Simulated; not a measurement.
# CdS: candidate structures, part 2 of 2

Which of 3 starting structures gives the lowest energy for CdS? Each is relaxed alike.

DFT PBE, scalar-relativistic, plane waves, PAW.

## 6. Relaxing cell and atoms (candidate B)

Input file input.yaml:

```yaml
crystal:
  lattice:
    - [0.0, 2.9429534649, 2.9429534649]
    - [2.9429534649, 0.0, 2.9429534649]
    - [2.9429534649, 2.9429534649, 0.0]
  atoms:
    - { symbol: Cd, position: [0.0, 0.0, 0.0] }
    - { symbol: S, position: [0.25, 0.25, 0.25] }
basis:
  ecutwfc: 420
kpoints:
  mp_grid: { grid: [8, 8, 8] }
hamiltonian:
  xc: pbe
scf:
  occupations: { method: gaussian, width: 0.02 }
output:
  forces: true
  stress: true
  eigenvalues: true
  write_density: true
  write_potential: true
  elf: true
  volumetric_format: npy
relax:
  adjacent_minimum: "off"
  f_tol: 0.01
  max_steps: 80
  cell: { stress_tol: 0.05 }
```

On the command line:

```
dft run input.yaml --threads 1 --pin off --max-ram 2560MiB --backend cpu --events-out ev --progress --plain --runs-dir out
```

Log:

```text
Warning: RAYON_NUM_THREADS=1 ignored (pool sized by the plan → 1); use --threads N
Engine: dft, x86_64-unknown-linux-gnu
Pseudopotentials: kind: paw
Pseudopotential: Cd, paw, valence charge 20, recommended cutoff 420 eV (normal), Cd.paw
Pseudopotential: S, paw, valence charge 6, recommended cutoff 420 eV (normal), S.paw
Functional definition: PBE
  parameter kappa = 0.804
  parameter beta = 0.06672455060314922
  exchange = pbe_x(kappa = kappa, mu = beta*pi^2/3)
  correlation = pbe_c(beta = beta)
Crystal: 2 atoms, lattice volume = 50.978 Å³
Basis set: ecut = 420 eV, 965 PW (Γ), exchange–correlation on 60×60×60 points (8 copies of the dense FFT grid, shifted against one another)
Bands: 17, of which v1, the nominal top of the filled ones, is band 13 counted from 1 (12 counted from 0)
Symmetry: 24 space group operations
Space group: F-43m (ITA 216), of the structure as read, at distance tolerance 3.7e-5 Å
k-points: 29 of 512 (time reversal used)
Non-local potential: Cd, projectors of the file, l = 0: 3, l = 1: 2, l = 2: 2, l = 3: 1
Non-local potential: S, projectors of the file, l = 0: 2, l = 1: 2, l = 2: 2
PAW form: soft (Blöchl's): semilocal exchange-correlation on the pseudo side does not see the compensation charge
PAW one-centre angular grid: Cd, 590 points (default); XC on 64 Gauss nodes
PAW one-centre angular grid: S, 110 points (default); XC on 64 Gauss nodes
Initial density: superposition of atomic densities (neutral atoms: chi_scale 0, normalization atom), corrected by the library's trained network
Initial wavefunctions: pseudopotential atomic-orbital guess
Functional: x = pbe(κ = 0.804, μ = 0.2195149727645171), c = pbe(β = 0.06672455060314922)
SCF iter   1: F=—  HF=-9157.823963 eV  |F-HF|=—  |Δ(HF+E_count)|=         —  Δρ=5.87e-4  dr2=2.55e-4  ethr=1.77e-3  ⟨swp⟩=5.9  Hψ=2508  notcnv=0
preconditioner: auto → none  [insulator: Δε(μ)=1.081 eV  Ē_g=12.260 eV  σ=0.020 eV  W_gap=1.00  n_scr=14 (ndim 8)  ℏωp=22.1 eV  f_vac=0.137  D(μ)=0.00/eV (n_scr^D=0)  ε∞_Penn≈4.2]
SCF iter   2: F=—  HF=-9157.824647 eV  |F-HF|=—  |Δ(HF+E_count)|=   6.84e-4  Δρ=3.26e-4  dr2=3.15e-5  ethr=9.82e-7  ⟨swp⟩=2.5  Hψ=1205  notcnv=0
SCF iter   3: F=—  HF=-9157.824673 eV  |F-HF|=—  |Δ(HF+E_count)|=   2.62e-5  Δρ=1.15e-4  dr2=3.17e-6  ethr=1.21e-7  ⟨swp⟩=2.0  Hψ=729  notcnv=0
SCF iter   4: F=—  HF=-9157.824691 eV  |F-HF|=—  |Δ(HF+E_count)|=   1.82e-5  Δρ=3.53e-5  dr2=2.88e-7  ethr=1.22e-8  ⟨swp⟩=2.0  Hψ=754  notcnv=0
iter 5 did not close the SCF: its close was put off for the readings that it lacked (scf_convergence_deferred on its scf_iter line)
SCF iter   5: F=-9157.824693 eV  HF=-9157.824693 eV  |F-HF|=4.73e-8  |Δ(HF+E_count)|=   2.24e-6  Δρ=5.70e-6  dr2=2.12e-8  ethr=1.11e-9  ⟨swp⟩=2.0  Hψ=754  notcnv=0
SCF iter   6: F=-9157.824693 eV  HF=-9157.824693 eV  |F-HF|=1.96e-9  |Δ(HF+E_count)|=   5.77e-8  Δρ=2.41e-6  dr2=2.30e-9  ethr=8.15e-11  ⟨swp⟩=5.1  Hψ=2729  notcnv=0
SCF 1 converged in 6 iterations: F = -9157.824693 eV  dr2 = 2.30e-9
relax step   1: F+E_penalty+E_count = -9157.82469334 eV  Δ(F+E_penalty+E_count) = +0.000e0 eV  max|allowed force component| = 1.897e-16 eV/Å  Δτ_max = 0.0000 Å  P = +1.159 GPa  Ω = 50.978 Å³  (6 SCF iters, dr2 threshold 1.00e-7 eV, accepted)
Crystal: 2 atoms, lattice volume = 52.021 Å³
Initial density: handed on by an earlier stage of this run
Initial wavefunctions: those handed on with the density
iter 1 solved again at ethr=8.04e-7 eV; its pass at ethr=3.10e-3 eV (dr2=2.09e-4 eV) is discarded
SCF iter   1: F=—  HF=-9157.828282 eV  |F-HF|=—  |Δ(HF+E_count)|=         —  Δρ=5.50e-4  dr2=2.17e-4  ethr=8.04e-7  ⟨swp⟩=2.0  Hψ=2990  notcnv=0
preconditioner: auto → none  [insulator: Δε(μ)=1.040 eV  Ē_g=12.169 eV  σ=0.020 eV  W_gap=1.00  n_scr=14 (ndim 8)  ℏωp=21.8 eV  f_vac=0.142  D(μ)=0.00/eV (n_scr^D=0)  ε∞_Penn≈4.2]
SCF iter   2: F=—  HF=-9157.828251 eV  |F-HF|=—  |Δ(HF+E_count)|=   3.12e-5  Δρ=2.14e-4  dr2=2.63e-5  ethr=8.04e-7  ⟨swp⟩=2.0  Hψ=754  notcnv=0
SCF iter   3: F=—  HF=-9157.828251 eV  |F-HF|=—  |Δ(HF+E_count)|=   4.67e-7  Δρ=1.14e-4  dr2=5.91e-6  ethr=1.01e-7  ⟨swp⟩=2.8  Hψ=727  notcnv=0
SCF iter   4: F=—  HF=-9157.828252 eV  |F-HF|=—  |Δ(HF+E_count)|=   1.50e-6  Δρ=3.17e-5  dr2=3.87e-7  ethr=2.27e-8  ⟨swp⟩=2.0  Hψ=736  notcnv=0
SCF iter   5: F=-9157.828252 eV  HF=-9157.828252 eV  |F-HF|=3.12e-8  |Δ(HF+E_count)|=   1.99e-8  Δρ=7.74e-6  dr2=2.24e-8  ethr=7.69e-10  ⟨swp⟩=8.4  Hψ=3240  notcnv=0
SCF 2 converged in 5 iterations: F = -9157.828252 eV  dr2 = 2.24e-8
relax step   2: F+E_penalty+E_count = -9157.82825229 eV  Δ(F+E_penalty+E_count) = -3.559e-3 eV  max|allowed force component| = 7.980e-17 eV/Å  Δτ_max = 0.0000 Å  P = +0.025 GPa  Ω = 52.021 Å³  energy of the carried Pulay correction = -2.292e-4 eV  (5 SCF iters, dr2 threshold 2.00e-7 eV, accepted)
Initial wavefunctions: pseudopotential atomic-orbital guess (no wavefunctions were taken with the density)
iter 1 solved again at ethr=1.09e-7 eV; its pass at ethr=3.10e-3 eV (dr2=2.82e-5 eV) is discarded
SCF iter   1: F=—  HF=-9157.828455 eV  |F-HF|=—  |Δ(HF+E_count)|=         —  Δρ=4.08e-5  dr2=1.66e-7  ethr=1.09e-7  ⟨swp⟩=3.0  Hψ=3787  notcnv=0
preconditioner: auto → none  [insulator: Δε(μ)=1.042 eV  Ē_g=12.169 eV  σ=0.020 eV  W_gap=1.00  n_scr=14 (ndim 8)  ℏωp=21.8 eV  f_vac=0.140  D(μ)=0.00/eV (n_scr^D=0)  ε∞_Penn≈4.2]
SCF iter   2: F=—  HF=-9157.828465 eV  |F-HF|=—  |Δ(HF+E_count)|=   9.83e-6  Δρ=1.79e-5  dr2=4.30e-8  ethr=6.37e-10  ⟨swp⟩=2.0  Hψ=826  notcnv=0
SCF iter   3: F=—  HF=-9157.828465 eV  |F-HF|=—  |Δ(HF+E_count)|=   1.67e-7  Δρ=6.14e-6  dr2=1.08e-8  ethr=1.65e-10  ⟨swp⟩=2.0  Hψ=720  notcnv=0
SCF iter   4: F=—  HF=-9157.828465 eV  |F-HF|=—  |Δ(HF+E_count)|=   4.78e-9  Δρ=1.17e-6  dr2=5.39e-10  ethr=4.14e-11  ⟨swp⟩=2.0  Hψ=841  notcnv=0
SCF iter   5: F=—  HF=-9157.828465 eV  |F-HF|=—  |Δ(HF+E_count)|=  5.17e-10  Δρ=3.88e-7  dr2=4.65e-11  ethr=2.07e-12  ⟨swp⟩=2.0  Hψ=754  notcnv=0
SCF iter   6: F=-9157.828465 eV  HF=-9157.828465 eV  |F-HF|=1.82e-12  |Δ(HF+E_count)|=  1.04e-10  Δρ=5.07e-8  dr2=1.27e-12  ethr=1.00e-12  ⟨swp⟩=5.1  Hψ=2003  notcnv=0
SCF 3 converged in 6 iterations: F = -9157.828465 eV  dr2 = 1.27e-12
relax step   3: F+E_penalty+E_count = -9157.82846508 eV  Δ(F+E_penalty+E_count) = -2.128e-4 eV  max|allowed force component| = 6.592e-17 eV/Å  Δτ_max = 0.0000 Å  P = +0.023 GPa  Ω = 52.021 Å³  stress off target by 2.35e-2 GPa  SCF on the basis re-selected at this cell (its energy is not comparable with the rows above)  (6 SCF iters)
basis re-selected at this cell: Δ(F+E_penalty+E_count) = -2.128e-4 eV, ΔP = -0.002 GPa vs the last step (what re-selecting the basis moved, of the pressure what is left beyond the Pulay correction that the steps carried, after the strain that the cell walked since its last selection, with what the two solves' SCF thresholds leave and, on support functions, any second-order correction that the steps lacked; it is no measure of the basis error at this ecutwfc). This SCF's stress stands 2.35e-2 GPa from its target on what of the cell is left free (relax.cell.stress_tol is 5.00e-2 GPa) and its largest allowed force component is 6.59e-17 eV/Å (relax.f_tol is 1.00e-2 eV/Å): within both
SCF converged after 6 iterations
Free energy (F): -9157.828465 eV
Harris-Foulkes:  -9157.828465 eV  (|F-HF|=1.82e-12)
Internal energy: -9157.828465 eV  (E = F + TS)
E sigma→0 (E₀):  -9157.828465 eV
Fermi energy:    6.780571 eV
--- Per-component energies (eV) ---
  E_band       = -520.546203
  E_kinetic    = 610.847511
  E_local      = -4082.277737  (includes V_loc(G=0)·N_el)
  E_nonlocal   = 62.198000
  E_hartree    = 1871.333913
  E_xc         = -273.401057
  E_vxc        = -308.435276  (∫ρ·V_xc dr)
  E_paw        = -4683.903976  (= ΣΔE_a)
  E_vpaw       = -545.546588  (= ΣTr[D̂ρ^β])
  E_aug_tail   = 0.000015  (compensation charges beyond the density's cutoff)
  E_ewald      = -2662.625135
  E_smearing   = -0.000000  (= −TS)
  E_closure    = 0.000000  (closes the sum)
  Σ components = -9157.828465   (vs F -9157.828465, Δ=0.00e0)
--- Forces (eV/Å), atoms counted from 1 ---
  atom   1  Cd    -0.00000000    -0.00000000    -0.00000000
  atom   2  S     -0.00000000     0.00000000     0.00000000
  max |Σ_I F_I| component: 8.33e-17 eV/Å
--- Stress (GPa, compression-positive) ---
        0.023477       0.000000       0.000000
       -0.000000       0.023477       0.000000
        0.000000      -0.000000       0.023477
  P = ⅓ Tr σ = 0.0235 GPa (0.235 kbar)
--- Band table (eV; the first three rows and the last of 29) ---
  k-point 0: bands = ["-94.9587", "-56.0303", "-56.0303", "-56.0303", "-5.8278", "-1.3046", "-1.3046", "-1.3046", "-0.8860", "-0.8860", "6.2592", "6.2592", "6.2592", "7.3015", "12.7908", "12.7908", "12.7908"]
  k-point 1: bands = ["-94.9587", "-56.0304", "-56.0303", "-56.0303", "-5.7717", "-1.2848", "-1.2848", "-1.2528", "-0.8869", "-0.8869", "5.2667", "6.1484", "6.1484", "8.1343", "12.5187", "12.9765", "12.9765"]
  k-point 2: bands = ["-94.9587", "-56.0305", "-56.0303", "-56.0303", "-5.6356", "-1.2418", "-1.2418", "-1.0733", "-0.8821", "-0.8821", "3.8806", "5.8981", "5.8981", "8.9347", "12.4789", "13.2677", "13.2677"]
  k-point 28: bands = ["-94.9587", "-56.0307", "-56.0306", "-56.0305", "-5.3263", "-1.0953", "-1.0852", "-0.9202", "-0.8773", "-0.3297", "2.5836", "4.1994", "4.2376", "11.4786", "11.6954", "13.3880", "14.2955"]
--- Relaxed structure (2 steps of the walk, 2 accepted, 1 SCFs on fresh bases) ---
  F+E_penalty+E_count = -9157.82846508 eV   max|allowed force component| = 6.592e-17 eV/Å   (the final SCF, on the basis selected at the relaxed cell)
  cell:  # Å, volume = 52.0210 Å³
    - [6.369215041119489e-34, 2.96289472150846, 2.96289472150846]
    - [2.96289472150846, 5.018941452402157e-33, 2.96289472150846]
    - [2.96289472150846, 2.96289472150846, 5.401094354869326e-33]
  atoms:
    - { symbol: Cd, position: [-1.2733937957734017e-33, 8.91648332372382e-34, 1.2024982097132125e-33] }
    - { symbol: S, position: [0.25, 0.25, 0.25] }
```

Run time: 6.5 s. Hardware: 1 thread of Intel Xeon 6975P-C (Granite Rapids), shared host; peak memory 0.39 GiB.

Step by step:

```csv
step,energy from step 1 (eV/cell),largest force component (eV/Å),pressure (GPa),volume (Å³)
1,0.0000,0.0000,1.16,50.98
2,-0.0036,0.0000,0.03,52.02
3,-0.0038,0.0000,0.02,52.02
```

Step 1 is the start. Step 3 repeats the geometry before it on a plane-wave basis chosen anew for that cell, so its energy need not be comparable with the rows above.

Lengths and angles in the start's conventional setting:

|  | before | after | change |
| --- | --- | --- | --- |
| a (Å) | 5.886 | 5.926 | +0.7 % |
| b (Å) | 5.886 | 5.926 | +0.7 % |
| c (Å) | 5.886 | 5.926 | +0.7 % |
| volume (Å³/atom) | 25.49 | 26.01 | +2.0 % |
| shortest distance (Å) | 2.549 | 2.566 | +0.7 % |
| space group (0.01 Å) | F-43m | F-43m | same |

The run keeps the 24 symmetry operations of the start, so it could not have lowered the symmetry.

The maps below are laid out on this run's own conventional cell (a, b, c = 5.926, 5.926, 5.926 Å).

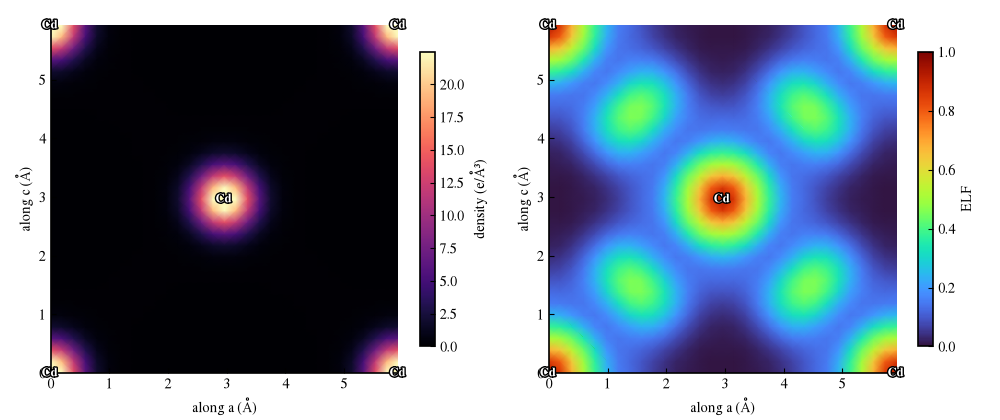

Density (left) and ELF (right) in a lattice plane of the grid's cell (edges 5.93 and 5.93 Å, at 0.000 of the third edge), which holds Cd. Only atoms in the plane are labelled; the density scale stops at 22.48 e/Å³. Both are smooth fields of the valence electrons: close to the nuclei they are not physical.

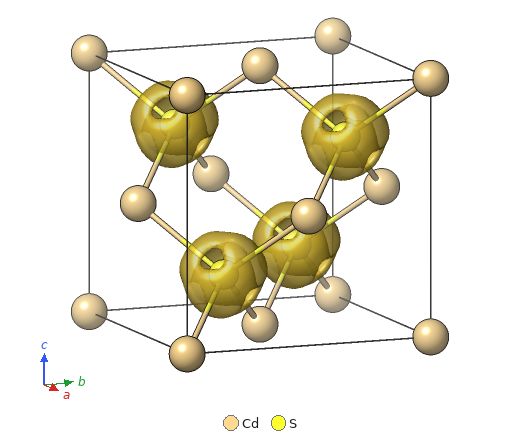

Surface of ELF = 0.83, drawn in one cell.

Maxima of ELF outside the ion cores: 0.89 in the shell around S, 0.9 Å from S.

## 7. Variant: symmetry.detect false, mp_grid.grid [4, 4, 4], chi_scale 0.0

Input file input.yaml:

```yaml
crystal:
  lattice:
    - [0.0, 2.9628947215, 2.9628947215]
    - [2.9628947215, 0.0, 2.9628947215]
    - [2.9628947215, 2.9628947215, 0.0]
  atoms:
    - { symbol: Cd, position: [0.0, 0.0, 0.0] }
    - { symbol: S, position: [0.25, 0.25, 0.25] }
  symmetry: { detect: false }
basis:
  ecutwfc: 420
kpoints:
  mp_grid: { grid: [4, 4, 4] }
hamiltonian:
  xc: pbe
scf:
  occupations: { method: gaussian, width: 0.02 }
  initial_density: { chi_scale: 0.0 }
output:
  forces: true
  eigenvalues: true
  stress: true
```

On the command line:

```
dft run input.yaml --threads 1 --pin off --max-ram 2560MiB --backend cpu --events-out ev --progress --plain --runs-dir out
```

Log, shortened:

```text
Warning: RAYON_NUM_THREADS=1 ignored (pool sized by the plan → 1); use --threads N
[...]
[... 4 set-up lines as earlier in the session ...]
[...]
Crystal: 2 atoms, lattice volume = 52.021 Å³
[...]
  atom   2  S     -0.00000295    -0.00000287    -0.00000096
[...]
--- Stress (GPa, compression-positive) ---
        0.155759      -0.000001      -0.000002
       -0.000001       0.155759      -0.000000
       -0.000002      -0.000000       0.155758
  P = ⅓ Tr σ = 0.1558 GPa (1.558 kbar)
--- Band table (eV; the first three rows and the last of 36) ---
  k-point 0: bands = ["-94.9592", "-56.0311", "-56.0311", "-56.0311", "-5.8028", "-1.3039", "-1.3039", "-1.3039", "-0.8877", "-0.8877", "6.2816", "6.2816", "6.2816", "7.3122", "12.7977", "12.7977", "12.7977"]
[...]
```

Wall time 1.3 s (1 thread of Intel Xeon 6975P-C (Granite Rapids), shared host); peak memory 0.35 GiB.

| run | ending | energy change | pressure (GPa) | gap (eV) | force (eV/Å) | cycles | time |
| --- | --- | --- | --- | --- | --- | --- | --- |
| step 6 | converged | 0 | 0.0 | 1.04 | 0.00 | - | 6.5 s |
| variant | converged | +15.4 meV/atom | 0.2 | 1.03 | 0.00 | 7 | 1.3 s |

Changing the use of symmetry, k-point mesh and start moves the energy by +15.4 meV/atom. The energy is not variational in the mesh, so the sign tells nothing. Of the settings changed, the mesh is the one that moves energies this far. These settings are too coarse to quote as the system's properties.

## 8. Candidate C: structure listed in a database for this formula (Fm-3m, No. 225)

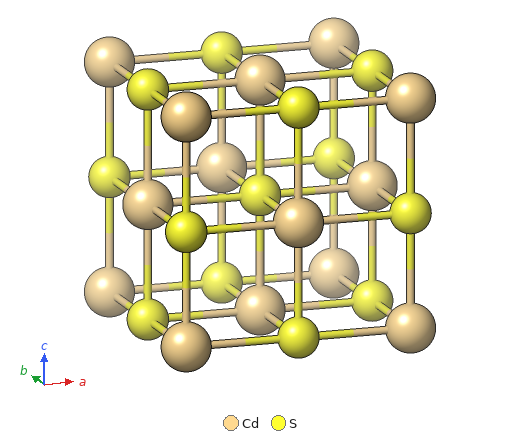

The start of candidate C, seen slightly off an axis (cadmium orange, sulfur yellow); 1×1×1 cells, with atoms on the faces drawn twice.

```xyz
2
Lattice="0.0000 2.7532 2.7532 2.7532 0.0000 2.7532 2.7532 2.7532 0.0000" Properties=species:S:1:pos:R:3 pbc="T T T"
Cd    0.0000    0.0000    0.0000
S     2.7532    2.7532    2.7532
```

## 9. A first look at the start (candidate C)

Input file input.yaml:

```yaml
crystal:
  lattice:
    - [0.0, 2.753244, 2.753244]
    - [2.753244, 0.0, 2.753244]
    - [2.753244, 2.753244, 0.0]
  atoms:
    - { symbol: Cd, position: [0.0, 0.0, 0.0] }
    - { symbol: S, position: [0.5, 0.5, 0.5] }
basis:
  ecutwfc: 420
kpoints:
  mp_grid: { grid: [6, 6, 6] }
hamiltonian:
  xc: pbe
scf:
  occupations: { method: gaussian, width: 0.1 }
  lower_state_search: "off"
output:
  forces: true
  stress: true
  eigenvalues: true
```

On the command line:

```
dft run input.yaml --threads 1 --pin off --max-ram 2560MiB --backend cpu --events-out ev --progress --plain --runs-dir out
```

Log, shortened:

```text
Warning: RAYON_NUM_THREADS=1 ignored (pool sized by the plan → 1); use --threads N
[...]
[... 4 set-up lines as earlier in the session ...]
[...]
Crystal: 2 atoms, lattice volume = 41.741 Å³
[...]
  atom   2  S      0.00000000    -0.00000000    -0.00000000
[...]
--- Stress (GPa, compression-positive) ---
       -0.420778       0.000000       0.000000
       -0.000000      -0.420778       0.000000
        0.000000       0.000000      -0.420778
  P = ⅓ Tr σ = -0.4208 GPa (-4.208 kbar)
--- Band table (eV; the first three rows and the last of 16) ---
  k-point 0: bands = ["-92.1773", "-53.2516", "-53.2516", "-53.2516", "-3.2800", "1.8001", "1.8001", "1.8001", "1.8004", "1.8004", "8.6624", "8.6624", "8.6624", "10.2138", "18.5501", "18.5501", "18.5501"]
[...]
```

It took 0.61 s on 1 thread of Intel Xeon 6975P-C (Granite Rapids), shared host; peak memory 0.33 GiB.

Read-out: pressure -0.4 GPa, largest force 0.00 eV/Å, gap on this mesh 0.26 eV. The gap decides the next run's mesh: 12×12×12 points and a smearing of 0.01 eV.

## 10. The relaxation (candidate C)

input.yaml, as its differences from that of step 9:

```diff
@@ -11,3 +11,3 @@
 kpoints:
-  mp_grid: { grid: [6, 6, 6] }
+  mp_grid: { grid: [12, 12, 12] }
 hamiltonian:
@@ -15,4 +15,3 @@
 scf:
-  occupations: { method: gaussian, width: 0.1 }
-  lower_state_search: "off"
+  occupations: { method: gaussian, width: 0.01 }
 output:
@@ -21 +20,6 @@
   eigenvalues: true
+relax:
+  adjacent_minimum: "off"
+  f_tol: 0.01
+  max_steps: 80
+  cell: { stress_tol: 0.05 }
```

On the command line:

```
dft run input.yaml --threads 1 --pin off --max-ram 2560MiB --backend cpu --events-out ev --progress --plain --runs-dir out
```

Log, shortened:

```text
Warning: RAYON_NUM_THREADS=1 ignored (pool sized by the plan → 1); use --threads N
[...]
[... 4 set-up lines as earlier in the session ...]
[...]
Crystal: 2 atoms, lattice volume = 41.741 Å³
[...]
  F+E_penalty+E_count = -9157.55917160 eV   max|allowed force component| = 2.252e-30 eV/Å   (the final SCF, on the basis selected at the relaxed cell)
  cell:  # Å, volume = 41.4804 Å³
    - [-6.496599341941877e-34, 2.7474986732892153, 2.7474986732892153]
    - [2.7474986732892153, -3.375683971793329e-34, 2.7474986732892153]
    - [2.7474986732892153, 2.7474986732892153, -2.4839938660366e-34]
  atoms:
    - { symbol: Cd, position: [9.108242065585477e-37, -2.0038132544259554e-36, -1.0929890478710109e-36] }
    - { symbol: S, position: [0.5, 0.5, 0.5] }
```

Run time: 5.4 s. Hardware: 1 thread of Intel Xeon 6975P-C (Granite Rapids), shared host; peak memory 0.41 GiB.

The steps of the relaxation:

```
step  energy from step 1 (eV/cell)  largest force component (eV/Å)  pressure (GPa)  volume (Å³)
   1                        0.0000                          0.0000           -0.45        41.74
   2                       -0.0004                          0.0000            0.23        41.35
   3                       -0.0004                          0.0000            0.00        41.48
   4                       -0.0004                          0.0000            0.00        41.48
```

Step 1 is the start. Step 4 repeats the geometry before it on a plane-wave basis chosen anew for that cell, so its energy need not be comparable with the rows above.

Lengths and angles in the start's conventional setting:

|  | before | after | change |
| --- | --- | --- | --- |
| a (Å) | 5.506 | 5.495 | -0.2 % |
| b (Å) | 5.506 | 5.495 | -0.2 % |
| c (Å) | 5.506 | 5.495 | -0.2 % |
| volume (Å³/atom) | 20.87 | 20.74 | -0.6 % |
| shortest distance (Å) | 2.753 | 2.747 | -0.2 % |
| space group (0.01 Å) | Fm-3m | Fm-3m | same |

Forces and stress were held to the start's 48 operations: a distortion of lower symmetry was not tested.

## 11. What came out

What follows sums up all 2 parts.

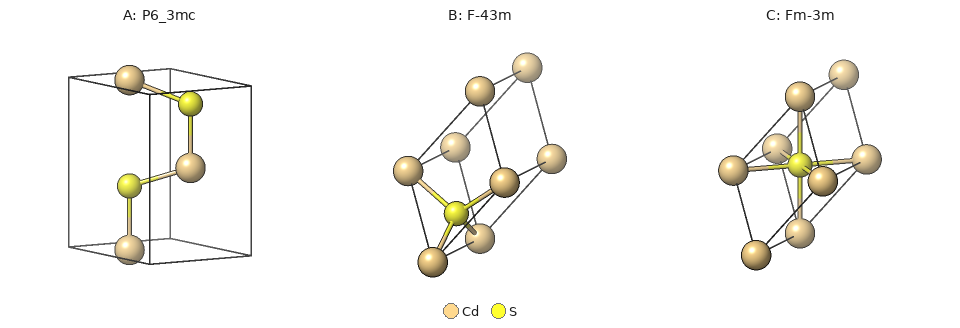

The relaxed structures, one cell each, at one scale.

Formation energies count from the elements, computed with the same settings in runs not shown here.

```
candidate                                                              start  space group at the end  atoms  volume (Å³/atom)  energy above the lowest (meV/atom)  gap on the mesh (eV)  formation energy (eV/atom)
        A  structure listed in a database for this formula (P6_3mc, No. 186)                  P6_3mc      4             26.05                                 0.0                  1.11                      -0.659
        B   structure listed in a database for this formula (F-43m, No. 216)                   F-43m      2             26.01                                 0.8                  1.04                      -0.658
        C   structure listed in a database for this formula (Fm-3m, No. 225)                   Fm-3m      2             20.74                               135.5                  0.26                      -0.524
```

What this shows: A and B end within 0.8 meV/atom of each other, too close to rank at this accuracy. The ranking holds among these candidates alone. With -0.66 eV/atom the lowest lies under the elements, which doesn't yet make it stable against other compounds of them.
